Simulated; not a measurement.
**Molecular dynamics, with input and output: SnH₃O₃ (part 1 of 2)**

The run: molecular dynamics of SnH₃O₃, multiplicity 2, SMILES [OH][Sn]([OH])[OH]. Method and program: UKS r2SCAN/def2-SVP.

The geometry comes from this level: PBE0-D4/def2-TZVP. Figures and captions count atoms from 1; the log counts them from 0 in places.

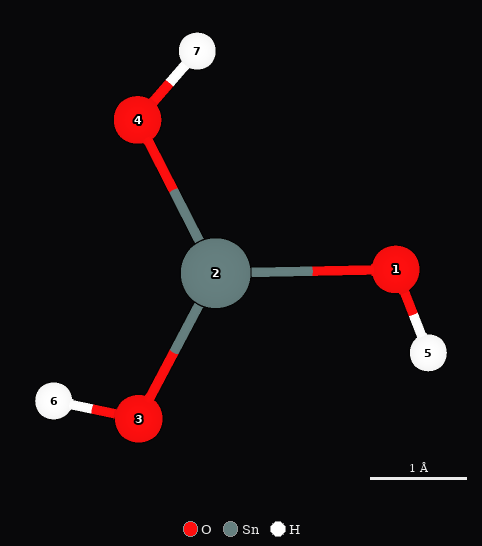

*The structure as given in the input (ball-and-stick view, seen on its broad side; atoms are numbered from 1 in the order of the input). Sticks mark near contacts.*

Bond lengths as drawn: H–O 0.96 Å and O–Sn 1.97 Å.

Input file:
```yaml
crystal:
  periodic: [false, false, false]
  atoms:
    - {symbol: O, position_ang: [-1.471644, 0.974692, -0.375234]}
    - {symbol: Sn, position_ang: [-0.408925, -0.620157, 0.089012]}
    - {symbol: O, position_ang: [0.616717, -0.134999, 1.701764]}
    - {symbol: O, position_ang: [0.921467, -0.814805, -1.353152]}
    - {symbol: H, position_ang: [-1.709177, 1.497297, 0.397370]}
    - {symbol: H, position_ang: [1.509958, -0.493534, 1.690633]}
    - {symbol: H, position_ang: [0.602803, -0.476592, -2.196093]}
basis:
  gaussian: {orbitals: def2-SVP}
magnetization: {spin_polarized: true, initial_magnetization: 1}
hamiltonian: {xc: {name: r2SCAN}}
md: {timestep: 1 fs, n_steps: 20, ensemble: nvt_nose_hoover, temperature: 1000, initial_velocities: maxwell_boltzmann, seed: 217}
```

Hardware: 4 threads of Intel Xeon, 15 GiB of memory available, shared host.

Command:
```bash
dft run in.yaml --threads 4 --pin off --events-out ev --progress --plain --max-ram 10444MiB
```

The program's output:
```
Functional definition: r2SCAN
  name "r2SCAN"
  cite "Furness, Kaplan, Ning, Perdew & Sun, J. Phys. Chem. Lett. 11, 8208 (2020) doi:10.1021/acs.jpclett.0c02405"
  cite "Furness, Kaplan, Ning, Perdew & Sun, J. Phys. Chem. Lett. 11, 9248 (2020) doi:10.1021/acs.jpclett.0c03077"
  parent r2scan
  parameter k0 = 0.174
  parameter k1 = 0.065
  parameter a1 = 4.9479
  exchange = r2scan_x(k0 = k0, k1 = k1, a1 = a1)
  correlation = r2scan_c
894 factors; their error is unknown
mean field evaluation 1: about -12000.5844 eV, gradient 6.4e1 eV
mean field evaluation 2: about -11930.0694 eV, gradient 1.4e2 eV
mean field evaluation 4: about -12015.7612 eV, gradient 4.7e0 eV
mean field evaluation 8: about -12015.8871 eV, gradient 3.0e-1 eV
mean field evaluation 16: about -12015.8683 eV, gradient 1.2e-4 eV
mean field -12015.86827828 eV, -441.5750145786 hartree, gradient 5.8e-6 eV, S^2 0.754555; 0 other end points of the search recorded, 0 dependent functions left out
the calculation of the forces begins
reference -12015.86829122 eV, -441.5750150543 hartree; 25, 24 occupied and 58, 59 virtual orbitals, 894 factors
md step     0: t =     0.00 fs  T =  1000.0 K  F+E_penalty+E_count = -12015.86827828 eV  E_kin = 0.646300 eV  conserved = -12015.22197828 eV  (32 SCF iters)
these checks for a lower state are left out or cut short: starts, cluster_reference, orbital_swaps, neighbouring_geometries, increment
894 factors; their error is unknown
mean field -12015.75740488 eV, -441.5709400565 hartree, gradient 1.3e-5 eV, S^2 0.754710; 0 other end points of the search recorded, 0 dependent functions left out
[... from here on the field's lines of each further geometry are left out, up to the last ...]
md step     1: t =     1.00 fs  T =   860.0 K  F+E_penalty+E_count = -12015.75740488 eV  E_kin = 0.555820 eV  conserved = -12015.20158723 eV  (34 SCF iters)
md step     2: t =     2.00 fs  T =   575.8 K  F+E_penalty+E_count = -12015.55685225 eV  E_kin = 0.372159 eV  conserved = -12015.18470994 eV  (34 SCF iters)
md step     3: t =     3.00 fs  T =   531.2 K  F+E_penalty+E_count = -12015.52620166 eV  E_kin = 0.343332 eV  conserved = -12015.18292733 eV  (31 SCF iters)
md step     4: t =     4.00 fs  T =   770.2 K  F+E_penalty+E_count = -12015.69435353 eV  E_kin = 0.497764 eV  conserved = -12015.19673247 eV  (31 SCF iters)
md step     5: t =     5.00 fs  T =   966.3 K  F+E_penalty+E_count = -12015.84394410 eV  E_kin = 0.624516 eV  conserved = -12015.21971046 eV  (34 SCF iters)
md step     6: t =     6.00 fs  T =   732.1 K  F+E_penalty+E_count = -12015.68001131 eV  E_kin = 0.473175 eV  conserved = -12015.20726429 eV  (34 SCF iters)
md step     7: t =     7.00 fs  T =   460.5 K  F+E_penalty+E_count = -12015.46300826 eV  E_kin = 0.297628 eV  conserved = -12015.16592937 eV  (31 SCF iters)
md step     8: t =     8.00 fs  T =   719.7 K  F+E_penalty+E_count = -12015.67534934 eV  E_kin = 0.465122 eV  conserved = -12015.21093620 eV  (32 SCF iters)
md step     9: t =     9.00 fs  T =   877.4 K  F+E_penalty+E_count = -12015.78366120 eV  E_kin = 0.567082 eV  conserved = -12015.21753352 eV  (34 SCF iters)
md step    10: t =    10.00 fs  T =   629.2 K  F+E_penalty+E_count = -12015.59988462 eV  E_kin = 0.406644 eV  conserved = -12015.19444204 eV  (34 SCF iters)
md step    11: t =    11.00 fs  T =   384.9 K  F+E_penalty+E_count = -12015.42941358 eV  E_kin = 0.248778 eV  conserved = -12015.18202639 eV  (31 SCF iters)
md step    12: t =    12.00 fs  T =   441.9 K  F+E_penalty+E_count = -12015.46911442 eV  E_kin = 0.285606 eV  conserved = -12015.18508664 eV  (32 SCF iters)
md step    13: t =    13.00 fs  T =   722.8 K  F+E_penalty+E_count = -12015.66878754 eV  E_kin = 0.467170 eV  conserved = -12015.20350127 eV  (32 SCF iters)
md step    14: t =    14.00 fs  T =   820.0 K  F+E_penalty+E_count = -12015.75007000 eV  E_kin = 0.529972 eV  conserved = -12015.22241466 eV  (35 SCF iters)
md step    15: t =    15.00 fs  T =   504.9 K  F+E_penalty+E_count = -12015.51295095 eV  E_kin = 0.326300 eV  conserved = -12015.18935844 eV  (35 SCF iters)
md step    16: t =    16.00 fs  T =   425.0 K  F+E_penalty+E_count = -12015.44619205 eV  E_kin = 0.274647 eV  conserved = -12015.17455537 eV  (31 SCF iters)
md step    17: t =    17.00 fs  T =   774.1 K  F+E_penalty+E_count = -12015.71691308 eV  E_kin = 0.500292 eV  conserved = -12015.22006580 eV  (34 SCF iters)
md step    18: t =    18.00 fs  T =   811.7 K  F+E_penalty+E_count = -12015.73132112 eV  E_kin = 0.524608 eV  conserved = -12015.21075749 eV  (34 SCF iters)
md step    19: t =    19.00 fs  T =   531.6 K  F+E_penalty+E_count = -12015.52835790 eV  E_kin = 0.343542 eV  conserved = -12015.18938778 eV  (32 SCF iters)
the calculation of the forces begins
reference -12015.41505088 eV, -441.5583587791 hartree; 25, 24 occupied and 58, 59 virtual orbitals, 894 factors
894 factors; their error is unknown
mean field -12015.41503768 eV, -441.5583582940 hartree, gradient 8.3e-5 eV, S^2 0.756944; 1 other end points of the search recorded, 0 dependent functions left out
the calculation of the forces begins
reference -12015.41505088 eV, -441.5583587791 hartree; 25, 24 occupied and 58, 59 virtual orbitals, 894 factors
md step    20: t =    20.00 fs  T =   368.9 K  F+E_penalty+E_count = -12015.41503768 eV  E_kin = 0.238428 eV  conserved = -12015.18156190 eV  (33 SCF iters)
```

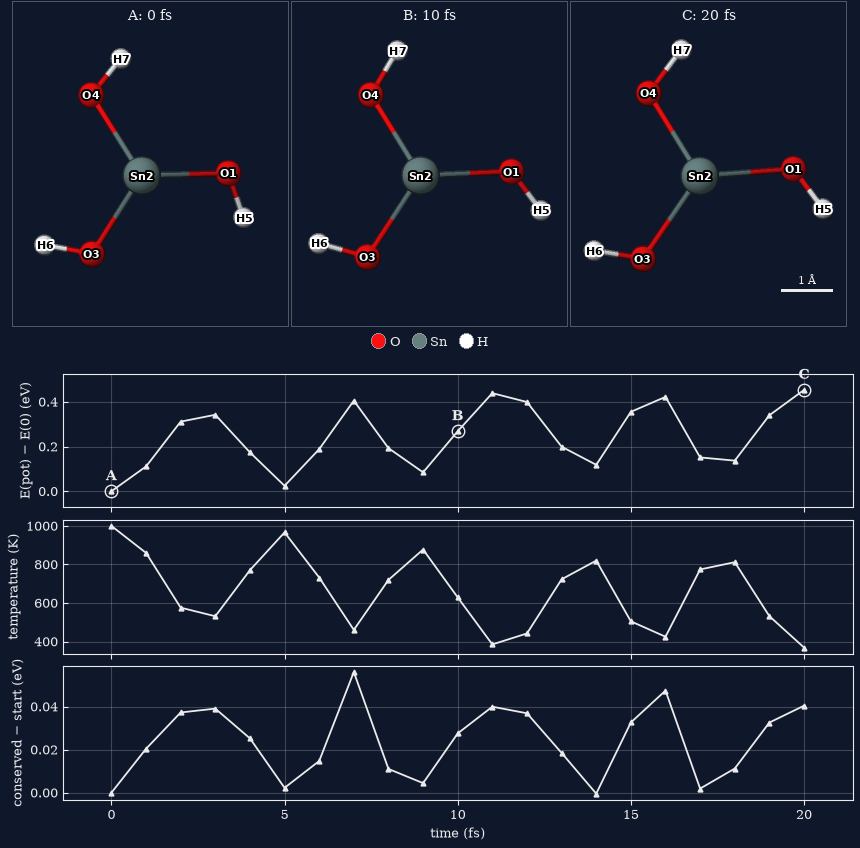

*Frames of the molecular dynamics (ball-and-stick, seen on its broad side) above the curves, on which the letters mark them.*

The trajectory kept here has 21 frames over 20 fs. The temperature starts at 1000 K, ranges from 369 to 1000 K and averages 583 K over the second half. The potential energy ends 0.453 eV above its first value. The conserved quantity stays within 0.056 eV. After an unweighted best fit of the last frame on the first, the root-mean-square displacement is 0.28 Å.

```
Total energy: -12015.41505088 eV, -441.5583587791 hartree
Atom 0 at    -1.588922     1.007663    -0.482756 Å, force     0.098156    -0.392770     0.822737 eV/Å
Atom 1 at    -0.400025    -0.600361     0.094893 Å, force    -0.354310     0.636964     0.455670 eV/Å
Atom 2 at     0.713572    -0.224203     1.817901 Å, force     1.360458    -1.998696    -0.685768 eV/Å
Atom 3 at     0.922586    -0.849909    -1.393993 Å, force    -1.403936     0.839477    -3.408760 eV/Å
Atom 4 at    -2.258306     1.264883     0.199860 Å, force     0.730551    -0.365887    -0.563946 eV/Å
Atom 5 at     1.425873    -0.980912     1.875623 Å, force    -1.855747     1.994010    -0.188271 eV/Å
Atom 6 at     0.494315    -0.638432    -2.364736 Å, force     1.424827    -0.713098     3.568337 eV/Å
Dipole moment:    -0.288317    -0.337296    -0.017798 e Å
```

Trajectory as extended XYZ (Å, eV, eV/Å), 21 frames, from step=0 to step=20:
```
7
Properties=species:S:1:pos:R:3:forces:R:3 step=0 time_fs=0.0 energy=-12015.86828 temperature=1000.0
O    -1.4716    0.9747   -0.3752   -0.2329   0.4135  -0.4647
Sn   -0.4089   -0.6202    0.0890   -0.5409  -0.7890   0.1222
O     0.6167   -0.1350    1.7018    0.0558   0.3676   0.5510
O     0.9215   -0.8148   -1.3532    0.6237  -0.1333  -0.1854
H    -1.7092    1.4973    0.3974   -0.0890   0.1735   0.2946
H     1.5100   -0.4935    1.6906    0.3197  -0.1491  -0.0137
H     0.6028   -0.4766   -2.1961   -0.1365   0.1168  -0.3040
7
Properties=species:S:1:pos:R:3:forces:R:3 step=1 time_fs=1.0 energy=-12015.75741 temperature=860.0
O    -1.4783    0.9758   -0.3798   -0.3256   0.6445  -0.0594
Sn   -0.4077   -0.6193    0.0889   -0.7081  -0.6150   0.2202
O     0.6187   -0.1383    1.7087    1.8691  -0.4370   0.4756
O     0.9186   -0.8176   -1.3492   -0.1143   0.7906  -2.7998
H    -1.7524    1.5148    0.3828    0.0947  -0.1934  -0.1185
H     1.5418   -0.5394    1.6893   -1.5172   0.6424   0.0133
H     0.5937   -0.4681   -2.2618    0.7014  -0.8321   2.2685
7
Properties=species:S:1:pos:R:3:forces:R:3 step=2 time_fs=2.0 energy=-12015.55685 temperature=575.8
O    -1.4852    0.9774   -0.3845   -0.4199   0.8304   0.2692
Sn   -0.4066   -0.6185    0.0887   -0.8454  -0.4406   0.3254
O     0.6217   -0.1418    1.7159    2.6942  -0.9148   0.3632
O     0.9156   -0.8199   -1.3469   -0.3265   1.1246  -3.9456
H    -1.7947    1.5304    0.3670    0.2856  -0.5171  -0.4487
H     1.5591   -0.5792    1.6882   -2.3745   1.0987   0.0537
H     0.5914   -0.4676   -2.3057    0.9865  -1.1812   3.3828
7
Properties=species:S:1:pos:R:3:forces:R:3 step=3 time_fs=3.0 energy=-12015.52620 temperature=531.2
O    -1.4923    0.9794   -0.3889   -0.4273   0.8415   0.3696
Sn   -0.4055   -0.6178    0.0886   -0.9450  -0.2657   0.4302
O     0.6264   -0.1459    1.7233    2.6611  -1.0432   0.2206
O     0.9124   -0.8216   -1.3470   -0.2658   1.1157  -4.0930
H    -1.8343    1.5411    0.3470    0.3977  -0.6694  -0.5426
H     1.5537   -0.6084    1.6875   -2.3792   1.1939   0.0961
H     0.5985   -0.4784   -2.3173    0.9585  -1.1728   3.5192
7
Properties=species:S:1:pos:R:3:forces:R:3 step=4 time_fs=4.0 energy=-12015.69435 temperature=770.2
O    -1.4997    0.9819   -0.3932   -0.2920   0.6299   0.2062
Sn   -0.4045   -0.6171    0.0885   -1.0067  -0.0915   0.5239
O     0.6327   -0.1507    1.7309    1.8231  -0.7711   0.0693
O     0.9091   -0.8225   -1.3496    0.0155   0.8144  -3.2764
H    -1.8700    1.5453    0.3218    0.3751  -0.6025  -0.3642
H     1.5255   -0.6262    1.6877   -1.5809   0.8775   0.1236
H     0.6148   -0.5005   -2.2952    0.6658  -0.8566   2.7177
7
Properties=species:S:1:pos:R:3:forces:R:3 step=5 time_fs=5.0 energy=-12015.84394 temperature=966.3
O    -1.5073    0.9849   -0.3973   -0.0060   0.2256  -0.1672
Sn   -0.4036   -0.6163    0.0885   -1.0349   0.0796   0.5963
O     0.6401   -0.1559    1.7385    0.1310   0.0200  -0.0495
O     0.9057   -0.8230   -1.3541    0.6512   0.0823  -0.9890
H    -1.9022    1.5439    0.2931    0.2070  -0.3446   0.0311
H     1.4822   -0.6356    1.6892    0.0717   0.0351   0.1064
H     0.6374   -0.5307   -2.2471   -0.0199  -0.0981   0.4719
```

Timing: the run behind this (7 atoms in its input) needed 34 s of wall time on 4 threads of Intel Xeon Platinum 8488C. The machine was shared, and the program was a development build.
